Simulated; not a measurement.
## Run report: YNi$_{5}$, single-point calculation (part 1 of 2)

System: YNi$_{5}$ (P6/mmm, 6 atoms in the cell).
Method: DFT PBEsol, scalar-relativistic, plane waves, PAW, spin-polarised.

The structure derives from an entry of the Crystallography Open Database. It belongs to a series of runs on one base structure; here: large parallel starting moments. Figures and captions count atoms from 1; the log counts them from 0 in places.

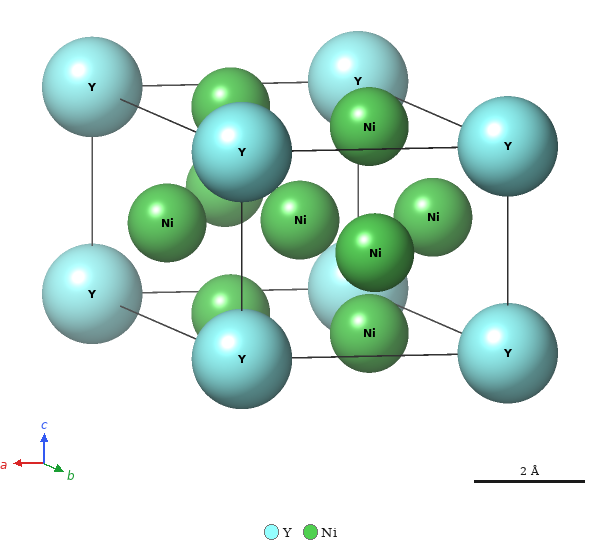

Fig. 1: The input geometry (spheres-only view of the cell of the calculation, seen at an oblique angle).

Input file
```yaml
crystal:
  lattice:
    - [4.8829991138, 0.0, 0.0]
    - [-2.4414995569, 4.2288012792, 0.0]
    - [0.0, 0.0, 3.967]
  atoms:
    - { symbol: "Y", position: [0.0, 0.0, 0.0] }
    - { symbol: Ni, position: [0.3333333333, 0.6666666667, 0.0], spin: 3.5 }
    - { symbol: Ni, position: [0.6666666667, 0.3333333333, 0.0], spin: 3.5 }
    - { symbol: Ni, position: [0.5, 0.0, 0.5], spin: 3.5 }
    - { symbol: Ni, position: [0.5, 0.5, 0.5], spin: 3.5 }
    - { symbol: Ni, position: [0.0, 0.5, 0.5], spin: 3.5 }
basis:
  ecutwfc: 420
kpoints:
  mp_grid: { grid: [12, 12, 10] }
hamiltonian:
  xc: pbesol
scf:
  occupations: { method: gaussian, width: 0.1 }
  lower_state_search: "off"
output:
  forces: true
  stress: true
  eigenvalues: true
  populations: true
  write_density: true
  write_potential: true
  elf: true
  volumetric_format: npy
magnetization:
  spin_polarized: true
```

Hardware: 1 thread of Arm Neoverse V1, 24 GiB of memory available, shared host.

Run as:
```bash
dft run input.yaml --threads 1 --pin off --max-ram 2560MiB --backend cpu --events-out ev --progress --plain --runs-dir out
```

Output
```
Engine: dft, aarch64-unknown-linux-gnu
Pseudopotentials: kind: paw
Pseudopotential: Y, paw, valence charge 11, recommended cutoff 420 eV (normal), Y.paw
Pseudopotential: Ni, paw, valence charge 18, recommended cutoff 420 eV (normal), Ni.paw
Functional definition: PBEsol
  exchange = pbesol_x
  correlation = pbesol_c
Crystal: 6 atoms, lattice volume = 81.916 Å³
Basis set: ecut = 420 eV, 1639 PW (Γ), exchange–correlation on 72×72×54 points (8 copies of the dense FFT grid, shifted against one another)
Bands: 72, of which v1, the nominal top of the filled ones, is band 51 counted from 1 (50 counted from 0)
Symmetry: 24 space group operations
Space group: P6/mmm (ITA 191), of the structure as read, at distance tolerance 4.3e-5 Å
Magnetic group: BNS 191.233 (UNI 1463), of the structure as read, at distance tolerance 4.3e-5 Å
k-points: 114 of 1440
Non-local potential: Y, projectors of the file, l = 0: 3, l = 1: 2, l = 2: 2, l = 3: 1
Non-local potential: Ni, projectors of the file, l = 0: 3, l = 1: 2, l = 2: 3, l = 3: 1
PAW form: soft (Blöchl's): semilocal exchange-correlation on the pseudo side does not see the compensation charge
PAW frozen core: Y, regenerated for the run's functional, and the local potential with it (the file was generated under x = pbe(κ = 0.804, μ = 0.2195149727645171), c = pbe(β = 0.06672455060314922))
PAW frozen core: Ni, regenerated for the run's functional, and the local potential with it (the file was generated under x = pbe(κ = 0.804, μ = 0.2195149727645171), c = pbe(β = 0.06672455060314922))
PAW one-centre angular grid: Y, 590 points (default); XC on 64 Gauss nodes
PAW one-centre angular grid: Ni, 590 points (default); XC on 64 Gauss nodes
Initial density: superposition of atomic densities (chi_scale 0.1, normalization cell, long waves kept (reshape's long-wave potential 0.00 eV rms))
Starting moments: Σ|m| = 17.5 μB on 5 of 6 sites
Initial wavefunctions: pseudopotential atomic-orbital guess
Functional: x = pbesol(κ = 0.804, μ = 0.12345679012345678), c = pbesol(β = 0.046)
SCF iter   1: F=—  HF=-32814.892068 eV  |F-HF|=—  |Δ(HF+E_count)|=         —  Δρ=2.63e-1 (↑2.63e-1 ↓1.75e-1)  dr2=1.01e1  dr2_m=3.44e1  M=6.492 μB ∫|m|=7.371 μB  β_m=0.30  ethr=3.10e-3  ⟨swp⟩=6.4  Hψ=56617  notcnv=0  defer=114
preconditioner: auto → Kerker (q_TF=auto, 2.825 Å⁻¹)  [metal: Δε(μ)=0.000 eV  Ē_g=12.385 eV  σ=0.100 eV  W_gap=0.00  n_scr=26 (ndim 8)  ℏωp=31.5 eV  f_vac=0.000  D(μ)=10.90/eV (n_scr^D=150)]
spin=Collinear: Kerker preconditioning applied to the charge; magnetization (m = ρ↑ − ρ↓) channel mixes plain (no charge-response kernel on spin).
SCF iter   2: F=—  HF=-32817.391589 eV  |F-HF|=—  |Δ(HF+E_count)|=    2.50e0  Δρ=2.42e-1 (↑1.77e-1 ↓2.42e-1)  dr2=1.14e1  dr2_m=3.04e1  M=4.498 μB ∫|m|=5.599 μB  β_m=0.30  ethr=3.10e-3  ⟨swp⟩=2.5  Hψ=29609  notcnv=0  defer=2249
SCF iter   3: F=—  HF=-32819.009998 eV  |F-HF|=—  |Δ(HF+E_count)|=    1.62e0  Δρ=1.83e-1 (↑1.38e-1 ↓1.83e-1)  dr2=3.32e0  dr2_m=1.88e1  M=3.580 μB ∫|m|=5.016 μB  β_m=0.30  ethr=3.10e-3  ⟨swp⟩=2.7  Hψ=24410  notcnv=0  defer=2250
SCF iter   4: F=—  HF=-32820.128234 eV  |F-HF|=—  |Δ(HF+E_count)|=    1.12e0  Δρ=1.38e-1 (↑1.07e-1 ↓1.38e-1)  dr2=1.31e0  dr2_m=1.12e1  M=3.159 μB ∫|m|=4.564 μB  β_m=0.30  ethr=3.10e-3  ⟨swp⟩=2.0  Hψ=18705  notcnv=0  defer=2193
SCF iter   5: F=—  HF=-32821.109672 eV  |F-HF|=—  |Δ(HF+E_count)|=   9.81e-1  Δρ=1.19e-1 (↑1.19e-1 ↓6.20e-2)  dr2=3.79e0  dr2_m=5.35e0  M=3.309 μB ∫|m|=4.655 μB  β_m=0.30  ethr=1.30e-3  ⟨swp⟩=3.1  Hψ=28568  notcnv=0  defer=2267
SCF iter   6: F=—  HF=-32821.116298 eV  |F-HF|=—  |Δ(HF+E_count)|=   6.63e-3  Δρ=8.28e-2 (↑7.20e-2 ↓8.28e-2)  dr2=2.69e-1  dr2_m=4.47e0  M=2.629 μB ∫|m|=3.960 μB  β_m=0.30  ethr=1.30e-3  ⟨swp⟩=2.5  Hψ=26471  notcnv=0  defer=2277
SCF iter   7: F=—  HF=-32821.382499 eV  |F-HF|=—  |Δ(HF+E_count)|=   2.66e-1  Δρ=6.98e-2 (↑5.28e-2 ↓6.98e-2)  dr2=2.58e-1  dr2_m=2.81e0  M=2.417 μB ∫|m|=3.657 μB  β_m=0.30  ethr=2.66e-4  ⟨swp⟩=2.1  Hψ=20089  notcnv=0  defer=2276
SCF iter   8: F=—  HF=-32821.515503 eV  |F-HF|=—  |Δ(HF+E_count)|=   1.33e-1  Δρ=5.14e-2 (↑5.14e-2 ↓3.90e-2)  dr2=1.04e-1  dr2_m=1.53e0  M=2.398 μB ∫|m|=3.561 μB  β_m=0.30  ethr=2.56e-4  ⟨swp⟩=2.1  Hψ=21920  notcnv=0  defer=2276
SCF iter   9: F=—  HF=-32821.604691 eV  |F-HF|=—  |Δ(HF+E_count)|=   8.92e-2  Δρ=3.99e-2 (↑3.99e-2 ↓3.54e-2)  dr2=1.52e-2  dr2_m=1.06e0  M=2.225 μB ∫|m|=3.319 μB  β_m=0.30  ethr=1.03e-4  ⟨swp⟩=1.6  Hψ=18497  notcnv=0  defer=2252
SCF iter  10: F=—  HF=-32821.667632 eV  |F-HF|=—  |Δ(HF+E_count)|=   6.29e-2  Δρ=3.15e-2 (↑3.15e-2 ↓2.94e-2)  dr2=5.55e-3  dr2_m=6.97e-1  M=2.121 μB ∫|m|=3.141 μB  β_m=0.30  ethr=1.50e-5  ⟨swp⟩=2.0  Hψ=20927  notcnv=0  defer=2252
Mixer restart at iter 10: flushing history
spin-set hold released at iteration 10 (site moments contracting): the magnetisation degrees of freedom join the quasi-Newton model from the next iteration; the mixer history was flushed
SCF iter  11: F=—  HF=-32821.708713 eV  |F-HF|=—  |Δ(HF+E_count)|=   4.11e-2  Δρ=2.66e-2 (↑2.40e-2 ↓2.66e-2)  dr2=3.31e-3  dr2_m=4.79e-1  M=2.024 μB ∫|m|=2.970 μB  β_m=0.51  ethr=5.50e-6  ⟨swp⟩=1.9  Hψ=20313  notcnv=0  defer=2252
SCF iter  12: F=—  HF=-32821.858015 eV  |F-HF|=—  |Δ(HF+E_count)|=   1.49e-1  Δρ=2.19e-2 (↑2.19e-2 ↓1.32e-2)  dr2=5.98e-1  dr2_m=3.92e-2  M=1.771 μB ∫|m|=2.464 μB  β_m=0.45  ethr=3.28e-6  ⟨swp⟩=3.0  Hψ=33255  notcnv=0  defer=2252
SCF iter  13: F=—  HF=-32821.806033 eV  |F-HF|=—  |Δ(HF+E_count)|=   5.20e-2  Δρ=8.51e-3 (↑4.85e-3 ↓8.51e-3)  dr2=9.77e-2  dr2_m=7.47e-3  M=1.549 μB ∫|m|=2.121 μB  β_m=0.32  ethr=3.28e-6  ⟨swp⟩=3.0  Hψ=34126  notcnv=0  defer=2259
SCF iter  14: F=—  HF=-32821.800807 eV  |F-HF|=—  |Δ(HF+E_count)|=   5.23e-3  Δρ=2.58e-3 (↑1.68e-3 ↓2.58e-3)  dr2=1.94e-3  dr2_m=3.13e-3  M=1.536 μB ∫|m|=2.097 μB  β_m=0.64  ethr=3.28e-6  ⟨swp⟩=2.0  Hψ=26159  notcnv=0  defer=2261
SCF iter  15: F=—  HF=-32821.802337 eV  |F-HF|=—  |Δ(HF+E_count)|=   1.53e-3  Δρ=1.58e-3 (↑6.99e-4 ↓1.58e-3)  dr2=1.57e-3  dr2_m=7.35e-4  M=1.513 μB ∫|m|=2.016 μB  β_m=0.82  ethr=1.92e-6  ⟨swp⟩=2.0  Hψ=19839  notcnv=0  defer=2261
SCF iter  16: F=—  HF=-32821.803115 eV  |F-HF|=—  |Δ(HF+E_count)|=   7.79e-4  Δρ=8.90e-4 (↑8.90e-4 ↓6.24e-4)  dr2=1.14e-3  dr2_m=2.68e-5  M=1.504 μB ∫|m|=1.959 μB  β_m=0.91  ethr=1.56e-6  ⟨swp⟩=1.5  Hψ=17227  notcnv=0  defer=2261
SCF iter  17: F=—  HF=-32821.803010 eV  |F-HF|=—  |Δ(HF+E_count)|=   1.05e-4  Δρ=1.12e-4 (↑8.19e-5 ↓1.12e-4)  dr2=1.84e-5  dr2_m=1.77e-6  M=1.495 μB ∫|m|=1.937 μB  β_m=0.95  ethr=1.13e-6  ⟨swp⟩=1.5  Hψ=16526  notcnv=0  defer=2261
SCF iter  18: F=—  HF=-32821.803003 eV  |F-HF|=—  |Δ(HF+E_count)|=   7.09e-6  Δρ=9.85e-5 (↑4.91e-5 ↓9.85e-5)  dr2=1.22e-5  dr2_m=7.91e-7  M=1.495 μB ∫|m|=1.937 μB  β_m=0.97  ethr=1.82e-8  ⟨swp⟩=1.3  Hψ=14378  notcnv=0  defer=2261
SCF iter  19: F=—  HF=-32821.803002 eV  |F-HF|=—  |Δ(HF+E_count)|=   1.19e-6  Δρ=1.83e-5 (↑7.49e-6 ↓1.83e-5)  dr2=1.83e-7  dr2_m=9.94e-8  M=1.495 μB ∫|m|=1.937 μB  β_m=0.99  ethr=1.21e-8  ⟨swp⟩=1.1  Hψ=14187  notcnv=0  defer=2261
iter 20 did not close the SCF: its close was put off for a magnetic moment that had not settled (scf_convergence_deferred on its scf_iter line)
SCF iter  20: F=-32821.803002 eV  HF=-32821.803002 eV  |F-HF|=2.22e-8  |Δ(HF+E_count)|=   2.69e-8  Δρ=8.15e-6 (↑2.85e-6 ↓8.15e-6)  dr2=2.42e-8  dr2_m=1.94e-8  M=1.494 μB ∫|m|=1.936 μB  β_m=0.94  ethr=9.90e-11  ⟨swp⟩=13.7  Hψ=113255  notcnv=0
SCF iter  21: F=-32821.803002 eV  HF=-32821.803002 eV  |F-HF|=8.73e-10  |Δ(HF+E_count)|=   3.84e-9  Δρ=2.55e-6 (↑2.07e-6 ↓2.55e-6)  dr2=2.45e-9  dr2_m=3.52e-9  M=1.495 μB ∫|m|=1.936 μB  ethr=2.40e-11  ⟨swp⟩=5.8  Hψ=80307  notcnv=0
WARN: the net moment that the starting moments add up to was not kept: the SCF closed with a net magnetisation of 1.4e0 μB in size, at most 0.1 of the 17.5 μB that the starting moments add up to as vectors. Its absolute magnetisation is 2.0e0 μB, where they sum to 17.5 μB in size (5 sites): that figure counts also what cancels out within the cell. The system's net moment may be that small; this SCF shows only that its start led to no larger one. To try another start: change the starting moments (crystal.atoms[].spin, magnetization.per_species, magnetization.initial_magnetization, or on a non-collinear deck that types none of these the spinor_matrix: blocks that start its atoms; where the total moment is fixed, keep their sum and leave initial_magnetization as it is; typed ones take the place of any that the run laid by itself, positive ones on a crystal's lanthanoids without a Hubbard term where scf.initial_density.shell_occupations: [] is typed); see also scf.mixing.spin_hold.
SCF 1 converged in 21 iterations: F = -32821.803002 eV  dr2 = 2.45e-9
  greatest PAW one-centre occupation: 1.001 electrons in one spin orbital (limit 2), on the Ni atom at site 2 (counted from 0), in its partial waves of l = 1
```

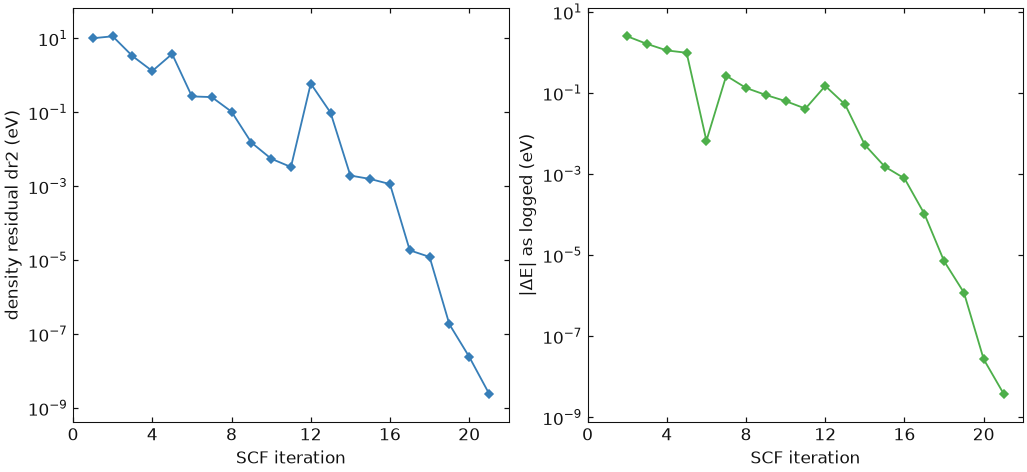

Fig. 2: Convergence of the self-consistent field: density residual dr2 and size of the energy change against the SCF iteration. The residual falls unevenly and jumps up by a factor of two or more 2 times on the way down.

```
SCF converged after 21 iterations
Magnetization: 1.4946 μB (51.2473 up, 49.7527 down)
Absolute magnetization: 1.9380 μB (∫|ρ↑−ρ↓|, with the PAW one-centre terms)
Spin contamination: 0.0260 ħ² per cell (⟨S²⟩ above its minimum at these occupations)
Per-site moments (μB) at R_I (Å): [(-0.042075656504124266, 1.162920351781059), (0.2857399424785553, 1.0037614002768327), (0.28573994247855494, 1.0037614002768327), (0.377770678787488, 1.0037614002768327), (0.3777706787874878, 1.003761400276833), (0.3777706787874879, 1.0037614002768327)]
Free energy (F): -32821.803002 eV
Harris-Foulkes:  -32821.803002 eV  (|F-HF|=8.73e-10)
Internal energy: -32821.777626 eV  (E = F + TS)
E sigma→0 (E₀):  -32821.790314 eV
Entropy (-TS):   -0.025376 eV (-4.229 meV/atom)
Fermi energy:    15.485375 eV
```

Run time: the PBEsol single point behind this (6 atoms in its input) took 3.2 min of wall time on one thread of Arm Neoverse V1. The machine was shared, and the program was a development build.
